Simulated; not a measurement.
# C₂H₄B₂: single-point calculation

C₂H₄B₂, computed with RKS PBE0-D4/def2-TZVPP.

The geometry is a minimum found at another level. The geometry comes from this level: PBE0-D4/def2-TZVP.

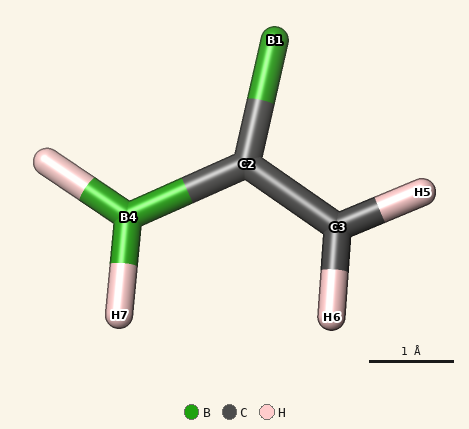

Fig. 1: The structure as given in the input (stick view, seen at a tilt; atoms are numbered from 1 in the order of the input). Bond lengths as drawn: B–C 1.54 to 1.55 Å, B–H 1.19 to 1.20 Å, C–C 1.35 Å and C–H 1.09 Å.

## The input
```yaml
crystal:
  periodic: [false, false, false]
  atoms:
    - {symbol: B, position_ang: [-1.173255, 1.581372, -0.506683]}
    - {symbol: C, position_ang: [-0.293098, 0.382667, -0.126311]}
    - {symbol: C, position_ang: [0.825099, 0.735223, 0.543978]}
    - {symbol: B, position_ang: [-0.588338, -1.103763, -0.446245]}
    - {symbol: H, position_ang: [1.057299, 1.774460, 0.779735]}
    - {symbol: H, position_ang: [1.550381, -0.003541, 0.881225]}
    - {symbol: H, position_ang: [0.190241, -1.936823, -0.079595]}
    - {symbol: H, position_ang: [-1.568328, -1.429585, -1.046095]}
basis:
  gaussian: {orbitals: def2-TZVPP}
hamiltonian: {xc: pbe0, dispersion: d4}
output: {orbitals: {seedname: orbitals}}
```

Run on 2 threads of Arm Neoverse V2, 23 GiB of memory available, shared host.

Launched with:
```bash
dft run in.yaml --threads 2 --pin off --events-out ev --progress --plain --max-ram 4352MiB
```

## What the program printed
```
Functional definition: PBE0
  name "PBE0"
  cite "Adamo & Barone, J. Chem. Phys. 110, 6158 (1999) doi:10.1063/1.478522"
  cite "Perdew, Burke & Ernzerhof, Phys. Rev. Lett. 77, 3865 (1996) doi:10.1103/PhysRevLett.77.3865"
  parent pbe
  parameter a = 0.25
  parameter kappa = 0.804
  parameter beta = 0.06672455060314922
  exchange = (1 - a)*pbe_x(kappa = kappa, mu = beta*pi^2/3) + a*exact_x
  correlation = pbe_c(beta = beta)
934 factors; their error is unknown
mean field evaluation 1: about -3477.9427 eV, gradient 4.7e1 eV
mean field evaluation 2: about -3475.7310 eV, gradient 5.3e1 eV
mean field evaluation 4: about -3483.3111 eV, gradient 1.3e0 eV
mean field evaluation 8: about -3483.3150 eV, gradient 3.1e-2 eV
mean field evaluation 16: about -3483.3098 eV, gradient 6.5e-5 eV
mean field -3483.30982981 eV, -128.0092751734 hartree, gradient 6.5e-5 eV, S^2 0.000000; 0 other end points of the search recorded, 0 dependent functions left out
reference -3483.30986116 eV, -128.0092763253 hartree; 13, 13 occupied and 167, 167 virtual orbitals, 934 factors
Total energy: -3483.43366541 eV, -128.0138260477 hartree
```

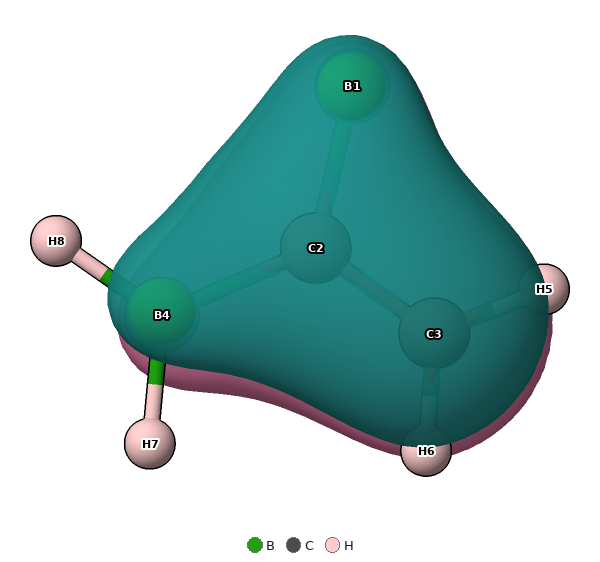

Fig. 2: One frontier orbital at ±0.08 Å⁻³ᐟ² (teal and pink are the two phases), seen face on. The HOMO−1, at −9.59 eV.

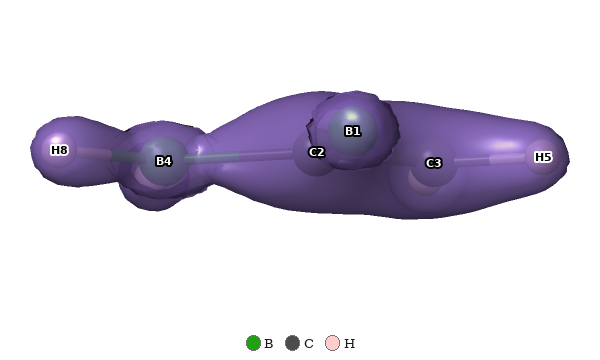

Fig. 3: Isosurface of the electron density at 1 e/Å³ (purple), seen from the side. At this value the surface is in one piece. On the grid the lowest density along these lines, outside the cores, is 2.3 e/Å³ (C–C, 1.35 Å), 1.4 e/Å³ (C–B, 1.54 Å), 2 e/Å³ (C–H, 1.09 Å) and 1.3 e/Å³ (B–H, 1.19 Å).

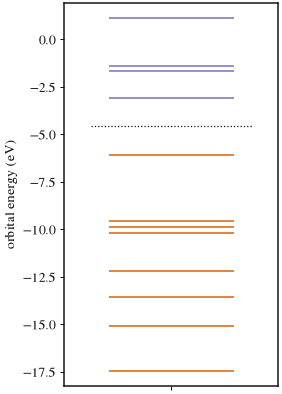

Fig. 4: Orbital energies near the frontier; the dotted line parts filled from empty levels, and levels within 0.02 eV of each other stand side by side. Highest filled −6.10 eV, lowest empty −3.07 eV, 3.03 eV apart.

## Results in brief

| quantity | value |
| --- | --- |
| outcome | converged |
| total energy | −3483.4337 eV |
| mean-field energy | −3483.3099 eV |
| dispersion energy | −0.1238 eV |
| SCF solution under orbital rotations | stable |
| HOMO | −6.10 eV |
| LUMO | −3.07 eV |
| wall time | 2.4 s (CPU time 4.5 s) |
| peak memory | 0.31 GiB |
